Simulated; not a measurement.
# The vacancy V_B in BP (F-43m) at charge 0

One charge state (0) of a vacancy in BP (F-43m), run in a cell of 64 host atoms with 1 B taken out.

Main program and level: unnamed code; plane-wave PAW DFT, r2SCAN; relaxation and single points of a defect supercell.

## 1. The structure

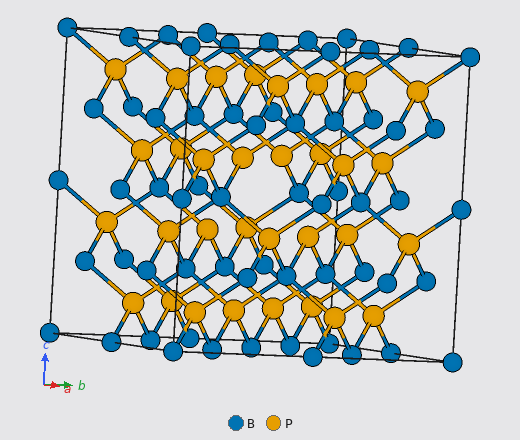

Start, viewed slightly off an axis; boron blue, phosphorus orange. Bonds to atoms that aren't drawn are left out. Some periodic images of atoms are drawn too.

The cell holds 63 atoms: 31 B and 32 P. Cell: a = 9.073 Å, b = 9.073 Å, c = 9.073 Å, α = 90.0°, β = 90.0°, γ = 90.0°. It derives from BP (space group F-43m). Nearest the centre at fractional (0.500, 0.500, 0.500): P8 at 1.96 Å, P31 at 1.96 Å, P53 at 1.96 Å, P46 at 1.96 Å, B27 at 3.21 Å, B28 at 3.21 Å, B19 at 3.21 Å, B12 at 3.21 Å.

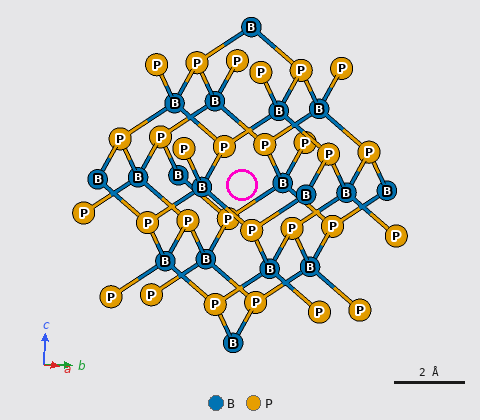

The atoms within 5 Å of the centre. A ring marks the centre wherever it is empty.

Known beforehand: the electronic dielectric constant, 9.31, and the static one, 9.42, computed on the host (DFPT, PBEsol, on the r2SCAN cell), and a cell off the functional's own equilibrium shifts the ionic part.

The cell's shortest repeat is 9.1 Å.

Spin is on, and the cell's moment is fixed at 3 μB.

## 2. Geometry, r2SCAN

Each atom starts 0.05 Å or so off its site in a random direction: a symmetric start keeps its symmetry, and would miss off-centre moves and Jahn–Teller distortions. Forces are taken at the zone centre alone. The moment is locked at 3 μB to get this spin state; other moments, where tried, are runs of their own.

The input, q0_M3.relax_smeared/input.yaml:

```yaml
crystal:
  lattice:
    - [9.07308355, 0.0, 0.0]
    - [0.0, 0.0, -9.07308355]
    - [0.0, 9.07308355, 0.0]
  atoms:
    - { symbol: B, position: [0.0, 0.0, 0.0] }
    - { symbol: B, position: [0.0, 0.25, 0.25] }
    - { symbol: B, position: [0.25, 0.0, 0.25] }
    - { symbol: B, position: [0.25, 0.25, 0.0] }
    - { symbol: P, position: [0.125, 0.125, 0.375] }
    - { symbol: P, position: [0.125, 0.375, 0.125] }
    - { symbol: P, position: [0.375, 0.125, 0.125] }
    - { symbol: P, position: [0.375, 0.375, 0.375] }
    - { symbol: B, position: [0.0, 0.0, 0.5] }
    - { symbol: B, position: [0.0, 0.25, 0.75] }
    - { symbol: B, position: [0.25, 0.0, 0.75] }
    - { symbol: B, position: [0.25, 0.25, 0.5] }
    - { symbol: P, position: [0.125, 0.125, 0.875] }
    - { symbol: P, position: [0.125, 0.375, 0.625] }
    - { symbol: P, position: [0.375, 0.125, 0.625] }
    - { symbol: P, position: [0.375, 0.375, 0.875] }
    - { symbol: B, position: [0.0, 0.5, 0.0] }
    - { symbol: B, position: [0.0, 0.75, 0.25] }
    - { symbol: B, position: [0.25, 0.5, 0.25] }
    - { symbol: B, position: [0.25, 0.75, 0.0] }
    - { symbol: P, position: [0.125, 0.625, 0.375] }
    - { symbol: P, position: [0.125, 0.875, 0.125] }
    - { symbol: P, position: [0.375, 0.625, 0.125] }
    - { symbol: P, position: [0.375, 0.875, 0.375] }
    - { symbol: B, position: [0.0, 0.5, 0.5] }
    - { symbol: B, position: [0.0, 0.75, 0.75] }
    - { symbol: B, position: [0.25, 0.5, 0.75] }
    - { symbol: B, position: [0.25, 0.75, 0.5] }
    - { symbol: P, position: [0.125, 0.625, 0.875] }
    - { symbol: P, position: [0.125, 0.875, 0.625] }
    - { symbol: P, position: [0.375, 0.625, 0.625] }
    - { symbol: P, position: [0.375, 0.875, 0.875] }
    - { symbol: B, position: [0.5, 0.0, 0.0] }
    - { symbol: B, position: [0.5, 0.25, 0.25] }
    - { symbol: B, position: [0.75, 0.0, 0.25] }
    - { symbol: B, position: [0.75, 0.25, 0.0] }
    - { symbol: P, position: [0.625, 0.125, 0.375] }
    - { symbol: P, position: [0.625, 0.375, 0.125] }
    - { symbol: P, position: [0.875, 0.125, 0.125] }
    - { symbol: P, position: [0.875, 0.375, 0.375] }
    - { symbol: B, position: [0.5, 0.0, 0.5] }
    - { symbol: B, position: [0.5, 0.25, 0.75] }
    - { symbol: B, position: [0.75, 0.0, 0.75] }
    - { symbol: B, position: [0.75, 0.25, 0.5] }
    - { symbol: P, position: [0.625, 0.125, 0.875] }
    - { symbol: P, position: [0.625, 0.375, 0.625] }
    - { symbol: P, position: [0.875, 0.125, 0.625] }
    - { symbol: P, position: [0.875, 0.375, 0.875] }
    - { symbol: B, position: [0.5, 0.5, 0.0] }
    - { symbol: B, position: [0.5, 0.75, 0.25] }
    - { symbol: B, position: [0.75, 0.5, 0.25] }
    - { symbol: B, position: [0.75, 0.75, 0.0] }
    - { symbol: P, position: [0.625, 0.625, 0.375] }
    - { symbol: P, position: [0.625, 0.875, 0.125] }
    - { symbol: P, position: [0.875, 0.625, 0.125] }
    - { symbol: P, position: [0.875, 0.875, 0.375] }
    - { symbol: B, position: [0.5, 0.75, 0.75] }
    - { symbol: B, position: [0.75, 0.5, 0.75] }
    - { symbol: B, position: [0.75, 0.75, 0.5] }
    - { symbol: P, position: [0.625, 0.625, 0.875] }
    - { symbol: P, position: [0.625, 0.875, 0.625] }
    - { symbol: P, position: [0.875, 0.625, 0.625] }
    - { symbol: P, position: [0.875, 0.875, 0.875] }
  host:
    repeats: [2, 2, 2]
    atoms:
      - { symbol: B, position: [0.0, 0.0, 0.0] }
      - { symbol: B, position: [0.0, 0.5, 0.5] }
      # ... 6 more atoms of the perfect host
basis:
  ecutwfc: 500
  xc_grid: 2
hamiltonian:
  xc: r2scan
kpoints:
  mp_grid: { grid: [1, 1, 1] }
magnetization:
  spin_polarized: true
  initial_magnetization: 3
  spin_locking: { lock_magnetization: hard }
scf:
  occupations: { method: fermi_dirac, width: 0.01 }
  max_iter: 60
output:
  forces: true
  charged_corrections:
    epsilon: 9.31
    static_epsilon: 9.42
    defect_position: [0.5, 0.5, 0.5]
relax:
  f_tol: 0.01
  max_steps: 80
  random_displacement: { amplitude: 0.05, seed: 137 }
checkpoint:
  write: "../q0_M3.relax_smeared.run"
  compress: false
  write_wavefunctions: true
  write_every: 100000
```

Started as:

```console
$ dft run input.yaml --threads 4 --pin off --max-ram 9420MiB --backend cpu --events-out ev --progress --plain --runs-dir out
```

Numbers of over 12 decimals in the logs are rounded to 6 here.

Log:

```text
[... repeated set-up lines and file paths are left out, and long positions are rounded to six places ...]
Warning: This run holds its total moment fixed (magnetization.spin_locking.lock_magnetization: hard) and mixes its density by anderson or broyden (scf.mixing.algorithm, typed or taken by auto). [...]
Engine: dft, aarch64-unknown-linux-gnu
Pseudopotentials: kind: paw
Pseudopotential: B, paw, valence charge 3, recommended cutoff 500 eV (meta_gga), B.paw
Pseudopotential: P, paw, valence charge 5, recommended cutoff 500 eV (meta_gga), P.paw
Functional definition: r2SCAN
  parameter k0 = 0.174
  parameter k1 = 0.065
  parameter a1 = 4.9479
  exchange = r2scan_x(k0 = k0, k1 = k1, a1 = a1)
  correlation = r2scan_c
Crystal: 63 atoms, lattice volume = 746.904 Å³
Basis set: ecut = 500 eV, 18949 PW (Γ), exchange–correlation on 144×144×144 points (8 copies of the dense FFT grid, shifted against one another)
Bands: 191, of which v1, the nominal top of the filled ones, is band 127 counted from 1 (126 counted from 0)
Symmetry: 1 space group operations
k-points: 1
Non-local potential: B, projectors of the file, l = 0: 2, l = 1: 2, l = 2: 1
Non-local potential: P, projectors of the file, l = 0: 2, l = 1: 2, l = 2: 2
PAW form: soft (Blöchl's): semilocal exchange-correlation on the pseudo side does not see the compensation charge
PAW frozen core: B, regenerated for the run's functional (the file was generated under x = pbe(κ = 0.804, μ = 0.219515), c = pbe(β = 0.066725))
PAW frozen core: P, regenerated for the run's functional (the file was generated under x = pbe(κ = 0.804, μ = 0.219515), c = pbe(β = 0.066725))
PAW one-centre angular grid: B, 302 points (default); XC on 160 Gauss nodes
PAW one-centre angular grid: P, 302 points (default); XC on 160 Gauss nodes
Initial density: superposition of atomic densities (chi_scale 0.1, normalization cell)
Starting moments: Σ|m| = 3 μB on 63 of 63 sites
Initial wavefunctions: pseudopotential atomic-orbital guess
Functional: x = r2scan, c = r2scan; τ floored in thin density (d = 2e-4 eV/Å³)
SCF iter   1: F=—  HF=-29177.900428 eV  |F-HF|=—  |Δ(HF+E_count)|=         —  Δρ=4.40e-2 (↑4.36e-2 ↓4.40e-2)  dr2=6.00e1  dr2_τ=1.69e0  dr2_m=2.20e-1  M=3.000 μB ∫|m|=3.009 μB  β_m=1.20  ethr=3.10e-3  ⟨swp⟩=7.0  Hψ=1942  notcnv=0  defer=48
preconditioner: auto → Resta (q_TF=auto, 2.278 Å⁻¹)  ε∞=4.5  [insulator: Δε(μ)=0.777 eV  Ē_g=11.550 eV  σ=0.010 eV  W_gap=1.00  n_scr=146 (ndim 8)  ℏωp=21.6 eV  f_vac=0.000  D(μ)=0.00/eV (n_scr^D=0)  ε∞_Penn≈4.5]
spin=Collinear: Resta preconditioning applied to the charge; magnetization (m = ρ↑ − ρ↓) channel mixes plain (no charge-response kernel on spin).
SCF iter   2: F=—  HF=-29169.825148 eV  |F-HF|=—  |Δ(HF+E_count)|=    8.08e0  Δρ=3.01e-2 (↑3.00e-2 ↓3.01e-2)  dr2=2.70e1  dr2_τ=4.82e-2  dr2_m=5.13e-3  M=3.000 μB ∫|m|=3.217 μB  β_m=1.20  ethr=3.10e-3  ⟨swp⟩=2.5  Hψ=681  notcnv=0  defer=115  κ⁻¹=1.0e0(r=1)
SCF iter   3: F=—  HF=-29165.550206 eV  |F-HF|=—  |Δ(HF+E_count)|=    4.27e0  Δρ=1.07e-2 (↑1.06e-2 ↓1.07e-2)  dr2=3.06e0  dr2_τ=1.17e-2  dr2_m=8.15e-3  M=3.000 μB ∫|m|=3.330 μB  β_m=1.20  ethr=3.10e-3  ⟨swp⟩=2.0  Hψ=534  notcnv=0  defer=115  κ⁻¹=5.9e-2(r=2)
SCF iter   4: F=—  HF=-29165.550597 eV  |F-HF|=—  |Δ(HF+E_count)|=   3.91e-4  Δρ=5.48e-3 (↑5.40e-3 ↓5.48e-3)  dr2=9.54e-1  dr2_τ=2.24e-3  dr2_m=9.27e-4  M=3.000 μB ∫|m|=3.260 μB  β_m=1.20  ethr=1.21e-3  ⟨swp⟩=2.5  Hψ=478  notcnv=0  defer=115  κ⁻¹=7.5e-3(r=3)
SCF iter   5: F=—  HF=-29165.501545 eV  |F-HF|=—  |Δ(HF+E_count)|=   4.91e-2  Δρ=1.24e-3 (↑1.24e-3 ↓1.23e-3)  dr2=2.89e-2  dr2_τ=9.34e-4  dr2_m=3.09e-3  M=3.000 μB ∫|m|=3.223 μB  β_m=1.20  ethr=3.77e-4  ⟨swp⟩=2.5  Hψ=499  notcnv=0  defer=115  κ⁻¹=7.7e-4(r=4)
SCF iter   6: F=—  HF=-29165.514498 eV  |F-HF|=—  |Δ(HF+E_count)|=   1.30e-2  Δρ=8.31e-4 (↑8.30e-4 ↓8.31e-4)  dr2=1.55e-2  dr2_τ=3.81e-4  dr2_m=1.74e-4  M=3.000 μB ∫|m|=3.240 μB  β_m=1.20  ethr=1.14e-5  ⟨swp⟩=3.5  Hψ=545  notcnv=0  defer=115  κ⁻¹=1.3e-4(r=5)
SCF iter   7: F=—  HF=-29165.518054 eV  |F-HF|=—  |Δ(HF+E_count)|=   3.56e-3  Δρ=4.09e-4 (↑3.85e-4 ↓4.09e-4)  dr2=2.04e-3  dr2_τ=8.40e-5  dr2_m=4.86e-5  M=3.000 μB ∫|m|=3.239 μB  β_m=1.20  ethr=6.14e-6  ⟨swp⟩=2.5  Hψ=580  notcnv=0  defer=115  κ⁻¹=5.0e-5(r=6)
SCF iter   8: F=—  HF=-29165.519795 eV  |F-HF|=—  |Δ(HF+E_count)|=   1.74e-3  Δρ=2.17e-4 (↑1.92e-4 ↓2.17e-4)  dr2=7.92e-4  dr2_τ=1.36e-5  dr2_m=2.02e-5  M=3.000 μB ∫|m|=3.241 μB  β_m=1.20  ethr=8.06e-7  ⟨swp⟩=2.5  Hψ=558  notcnv=0  defer=115  κ⁻¹=6.4e-6(r=7)
SCF iter   9: F=—  HF=-29165.520212 eV  |F-HF|=—  |Δ(HF+E_count)|=   4.17e-4  Δρ=4.08e-5 (↑4.08e-5 ↓3.50e-5)  dr2=3.18e-5  dr2_τ=7.95e-7  dr2_m=1.75e-6  M=3.000 μB ∫|m|=3.241 μB  β_m=1.20  ethr=3.13e-7  ⟨swp⟩=2.0  Hψ=493  notcnv=0  defer=115  κ⁻¹=1.2e-6(r=8)
SCF iter  10: F=—  HF=-29165.520225 eV  |F-HF|=—  |Δ(HF+E_count)|=   1.32e-5  Δρ=1.59e-5 (↑1.59e-5 ↓1.56e-5)  dr2=4.44e-6  dr2_τ=3.00e-7  dr2_m=1.28e-7  M=3.000 μB ∫|m|=3.240 μB  β_m=1.20  ethr=1.26e-8  ⟨swp⟩=2.5  Hψ=504  notcnv=0  defer=115  κ⁻¹=3.0e-7(r=8)
SCF iter  11: F=-29165.520217 eV  HF=-29165.520220 eV  |F-HF|=2.54e-6  |Δ(HF+E_count)|=   5.48e-6  Δρ=8.98e-6 (↑8.27e-6 ↓8.98e-6)  dr2=1.45e-6  dr2_τ=9.88e-8  dr2_m=1.52e-8  M=3.000 μB ∫|m|=3.239 μB  ethr=9.88e-10  ⟨swp⟩=4.0  Hψ=988  notcnv=0
SCF 1 converged in 11 iterations: F = -29165.520217 eV  dr2 = 1.45e-6
  greatest PAW one-centre occupation: 0.799 electrons in one spin orbital (limit 2), on the P atom at site 30 (counted from 0), in its partial waves of l = 0
relax step   1: F+E_penalty+E_count = -29165.52021722 eV  Δ(F+E_penalty+E_count) = +0.000e0 eV  max|allowed force component| = 1.690e0 eV/Å  Δτ_max = 0.0000 Å  (11 SCF iters, dr2 threshold 2.50e-6 eV, accepted)
[... the SCF cycles and remarks between the steps are left out from here to the last step ...]
relax step   2: F+E_penalty+E_count = -29166.78158030 eV  Δ(F+E_penalty+E_count) = -1.261e0 eV  max|allowed force component| = 9.204e-1 eV/Å  Δτ_max = 0.1149 Å  (7 SCF iters, dr2 threshold 1.00e-4 eV, accepted)
relax step   3: F+E_penalty+E_count = -29167.17125411 eV  Δ(F+E_penalty+E_count) = -3.897e-1 eV  max|allowed force component| = 2.160e-2 eV/Å  Δτ_max = 0.0484 Å  (7 SCF iters, dr2 threshold 5.29e-5 eV, accepted)
relax step   4: F+E_penalty+E_count = -29167.17125605 eV  Δ(F+E_penalty+E_count) = -1.947e-6 eV  max|allowed force component| = 2.160e-2 eV/Å  Δτ_max = 0.0000 Å  (5 SCF iters, accepted)
SCF iter   1: F=—  HF=-29167.170961 eV  |F-HF|=—  |Δ(HF+E_count)|=         —  Δρ=7.60e-5 (↑7.60e-5 ↓7.60e-5)  dr2=1.42e-4  dr2_τ=1.70e-5  dr2_m=1.34e-6  M=3.000 μB ∫|m|=3.253 μB  β_m=1.20  ethr=9.48e-7  ⟨swp⟩=5.0  Hψ=981  notcnv=0  defer=115
SCF iter   2: F=—  HF=-29167.170999 eV  |F-HF|=—  |Δ(HF+E_count)|=   3.83e-5  Δρ=5.47e-5 (↑5.47e-5 ↓5.46e-5)  dr2=6.81e-5  dr2_τ=1.51e-7  dr2_m=6.06e-8  M=3.000 μB ∫|m|=3.253 μB  β_m=1.20  ethr=5.61e-8  ⟨swp⟩=2.0  Hψ=561  notcnv=0  defer=115  κ⁻¹=1.0e0(r=1)
SCF iter   3: F=—  HF=-29167.171523 eV  |F-HF|=—  |Δ(HF+E_count)|=   5.23e-4  Δρ=2.63e-5 (↑2.61e-5 ↓2.63e-5)  dr2=1.33e-5  dr2_τ=3.85e-8  dr2_m=1.92e-8  M=3.000 μB ∫|m|=3.253 μB  β_m=1.20  ethr=2.69e-8  ⟨swp⟩=3.0  Hψ=516  notcnv=0  defer=115  κ⁻¹=1.9e-1(r=2)
SCF iter   4: F=—  HF=-29167.171523 eV  |F-HF|=—  |Δ(HF+E_count)|=   2.08e-7  Δρ=7.68e-6 (↑7.38e-6 ↓7.68e-6)  dr2=1.36e-6  dr2_τ=2.82e-9  dr2_m=1.04e-8  M=3.000 μB ∫|m|=3.253 μB  β_m=1.20  ethr=5.27e-9  ⟨swp⟩=2.5  Hψ=478  notcnv=0  defer=115  κ⁻¹=6.0e-3(r=3)
SCF iter   5: F=—  HF=-29167.171523 eV  |F-HF|=—  |Δ(HF+E_count)|=   2.23e-7  Δρ=2.56e-6 (↑2.56e-6 ↓2.49e-6)  dr2=1.14e-7  dr2_τ=1.45e-9  dr2_m=6.47e-9  M=3.000 μB ∫|m|=3.253 μB  β_m=1.20  ethr=5.36e-10  ⟨swp⟩=3.0  Hψ=519  notcnv=0  defer=115  κ⁻¹=1.1e-3(r=4)
SCF iter   6: F=-29167.171523 eV  HF=-29167.171523 eV  |F-HF|=8.28e-9  |Δ(HF+E_count)|=   6.07e-8  Δρ=1.34e-6 (↑1.34e-6 ↓1.34e-6)  dr2=3.94e-8  dr2_τ=2.60e-10  dr2_m=8.50e-10  M=3.000 μB ∫|m|=3.253 μB  ethr=3.95e-11  ⟨swp⟩=4.0  Hψ=989  notcnv=0
SCF 5 converged in 6 iterations: F = -29167.171523 eV  dr2 = 3.94e-8
relax step   5: F+E_penalty+E_count = -29167.17152304 eV  Δ(F+E_penalty+E_count) = -2.670e-4 eV  max|allowed force component| = 1.110e-3 eV/Å  Δτ_max = 0.0018 Å  (6 SCF iters, accepted)
NSCF: frozen V_eff on 1 k-points
the band table was solved once a step of the walk had ended and its energy, with any forces and stress, was formed, with the checks that follow a solve (2074 applications of the Hamiltonian). They found nothing against the state; [...]
iter 1 solved again at ethr=1.56e-11 eV; its pass at ethr=3.10e-3 eV (dr2=3.95e-8 eV) is discarded
SCF iter   1: F=—  HF=-29167.171523 eV  |F-HF|=—  |Δ(HF+E_count)|=         —  Δρ=1.34e-6 (↑1.34e-6 ↓1.34e-6)  dr2=3.95e-8  dr2_τ=2.60e-10  dr2_m=8.52e-10  M=3.000 μB ∫|m|=3.253 μB  β_m=1.20  ethr=1.56e-11  ⟨swp⟩=1.0  Hψ=1062  notcnv=0
SCF iter   2: F=-29167.171523 eV  HF=-29167.171523 eV  |F-HF|=6.20e-9  |Δ(HF+E_count)|=   8.48e-9  Δρ=9.78e-7 (↑9.78e-7 ↓9.77e-7)  dr2=2.09e-8  dr2_τ=7.80e-11  dr2_m=8.37e-11  M=3.000 μB ∫|m|=3.253 μB  ethr=1.56e-11  ⟨swp⟩=3.5  Hψ=857  notcnv=0
SCF 6 converged in 2 iterations: F = -29167.171523 eV  dr2 = 2.09e-8
NSCF: frozen V_eff on 1 k-points
the band table was solved once a step of the walk had ended and its energy, with any forces and stress, was formed, with the checks that follow a solve (1418 applications of the Hamiltonian). They found nothing against the state; [...]
SCF converged after 2 iterations
Stability not checked: this state was not tested for a lower state beside it, because the mixer in use, unlike msr1, does not test its closes by its own steps (another_mixer; see scf.mixing.algorithm and scf.lower_state_search)
Magnetization: 3.0000 μB (128.0000 up, 125.0000 down)
Absolute magnetization: 3.2596 μB (∫|ρ↑−ρ↓|, with the PAW one-centre terms)
Spin contamination: 0.0187 ħ² per cell (⟨S²⟩ above its minimum at these occupations)
Per-site moments (μB) at R_I (Å): [(0.010059, 0.811023), (0.00542852, 0.809829), (0.00542913, 0.809828), [... 60 left out ...]
Free energy (F): -29167.171523 eV
Harris-Foulkes:  -29167.171523 eV  (|F-HF|=6.20e-9)
Internal energy: -29167.171523 eV  (E = F + TS)
E sigma→0 (E₀):  -29167.171523 eV
Fermi energy:    9.892564 (↑ 10.092824, ↓ 9.478076) eV
--- Per-component energies (eV) ---
  E_band       = 589.164526
  E_kinetic    = 3856.901731
  E_local      = -2246.115211  (includes V_loc(G=0)·N_el)
  E_nonlocal   = 1400.319650
  E_hartree    = 588.895729
  E_xc         = -2883.500348
  E_vxc        = -3418.296626  (∫ρ·V_xc dr)
  E_paw        = -20907.096974  (= ΣΔE_a)
  E_vpaw       = -337.316221  (= ΣTr[D̂ρ^β])
  E_aug_tail   = -0.000031  (compensation charges beyond the density's cutoff)
  E_vtau       = 155.879965  (kinetic-family band-sum trace: ∫τ·v_τ [+ j·A + Jᵃ·Aᵃ] dr)
  E_ewald      = -8973.097416
  E_core_change = -3.478653  (= ΣΔE_core)
  E_smearing   = -0.000000  (= −TS)
  E_closure    = -0.000000  (closes the sum)
  Σ components = -29167.171523   (vs F -29167.171523, Δ=0.00e0)
--- Forces (eV/Å), atoms counted from 1 ---
  atom   1  B      0.00018785     0.00002178    -0.00002292
  atom   2  B     -0.00024425    -0.00004874     0.00022417
  [... 5 atoms left out ...]
  atom   8  P      0.00057637     0.00106149     0.00019131
  [... 3 atoms left out ...]
  atom  12  B     -0.00002646    -0.00026447     0.00025054
  [... 6 atoms left out ...]
  atom  19  B     -0.00077264    -0.00092755    -0.00073482
  [... 7 atoms left out ...]
  atom  27  B      0.00076303    -0.00011664    -0.00017225
  atom  28  B     -0.00002713     0.00068996    -0.00010852
  [... 2 atoms left out ...]
  atom  31  P     -0.00099277    -0.00091925    -0.00043862
  [... 12 atoms left out ...]
  atom  44  B      0.00027302    -0.00079887     0.00026407
  [... 1 atom left out ...]
  atom  46  P     -0.00054694     0.00023861    -0.00085704
  [... 3 atoms left out ...]
  atom  50  B      0.00003985     0.00050942     0.00071222
  [... 2 atoms left out ...]
  atom  53  P      0.00027247    -0.00066216    -0.00112768
  [... 10 atoms left out ...]
  max |Σ_I F_I| component: 1.17e-3 eV/Å
--- Band table (eV) ---
  k-point 0 ↑: bands = ["-7.1559", "-5.6539", "-5.6538", "-5.6280", [... 183 left out ...] "15.9798", "16.1452", "16.1452", "16.1453"]
  k-point 0 ↓: bands = ["-7.1111", "-5.6171", "-5.6171", "-5.5762", [... 183 left out ...] "16.0801", "16.2416", "16.2417", "16.2417"]
--- Relaxed structure (5 steps of the walk, 5 accepted, 0 SCFs on fresh bases) ---
  F+E_penalty+E_count = -29167.17152304 eV   max|allowed force component| = 1.110e-3 eV/Å
  atoms:
    - { symbol: B, position: [-0.000227, 5.2101696226139235e-5, 5.270301250401367e-5] }
    - { symbol: B, position: [-0.000232, 0.250186, 0.250184] }
    [... 5 atoms left out ...]
    - { symbol: P, position: [0.370192, 0.370469, 0.370468] }
    [... 3 atoms left out ...]
    - { symbol: B, position: [0.249559, 0.249839, 0.500171] }
    [... 6 atoms left out ...]
    - { symbol: B, position: [0.249566, 0.500163, 0.249842] }
    [... 7 atoms left out ...]
    - { symbol: B, position: [0.249555, 0.499933, 0.750270] }
    - { symbol: B, position: [0.249568, 0.750262, 0.499936] }
    [... 2 atoms left out ...]
    - { symbol: P, position: [0.370206, 0.629619, 0.629633] }
    [... 12 atoms left out ...]
    - { symbol: B, position: [0.749988, 0.249839, 0.499941] }
    [... 1 atom left out ...]
    - { symbol: P, position: [0.629359, 0.370468, 0.629635] }
    [... 3 atoms left out ...]
    - { symbol: B, position: [0.499662, 0.750269, 0.249837] }
    [... 2 atoms left out ...]
    - { symbol: P, position: [0.629339, 0.629615, 0.370488] }
    [... 10 atoms left out ...]
```

The job ended after 82 s (4 threads of Arm Neoverse V1, shared host; peak memory 1.6 GiB).

(Part 1 of 3 ends here.)

[Logs are printed without paths, hosts, clocks, repeated set-up lines and the standing remarks that a program may print on its own settings, such as how far it seeks lower states.]

[Hosts, paths, dates, database ids (printed as entryN), source tags and the programs' standing remarks are cut or masked in the printed files.]

[A defect's name tells the site on which it was built; relaxed atoms can leave that site.]

[For some hosts the program warned that the k-mesh of the response run may be too coarse for force constants and the static dielectric constant; such warnings are not shown here.]
